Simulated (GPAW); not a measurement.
# Momentum dependence of losses in AlP

AlP, cubic, space group F4̄3m (No. 216), a = 5.451 Å. GPAW computed the loss function with PBE in the random-phase approximation, with local fields, on 11 × 11 × 11 k-points and with Lorentzian lines of 0.30 eV full width. Each curve belongs to one momentum that the fast electron hands over, and is widened by a Gaussian of 0.8 eV, much as a spectrometer would do.

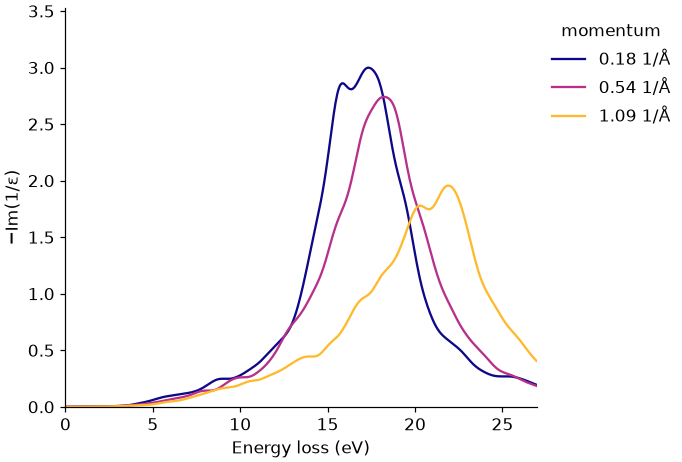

```
momentum (1/Å)  highest point (eV)  its height
          0.18                17.4        3.00
          0.54                18.2        2.74
          1.09                21.9        1.96
```

The highest point moves up with momentum, from 17.4 to 21.9 eV. Such a step can come from weight that passes from one maximum to another, rather than from one excitation that shifts. The momentum points along a body diagonal of the cube.

Small ripples in the curves can come from the mesh.

Measured cost of this study's runs, whether or not they are used above (GPAW, PBE, AlP, 2 atoms, cutoff 500 eV), all on 1 thread of Arm Neoverse V2, shared host:

| run | k-mesh | local-field cutoff | wall time |
| --- | --- | --- | --- |
| SCF | 7×7×7 | – | 2.8 s |
| states at fixed density | 11×11×11 | – | 19 s |
| loss spectrum | 11×11×11 | 60 eV | 13 s |

Each time is that of one step. Some steps read the files of earlier runs, which need not all be listed here.
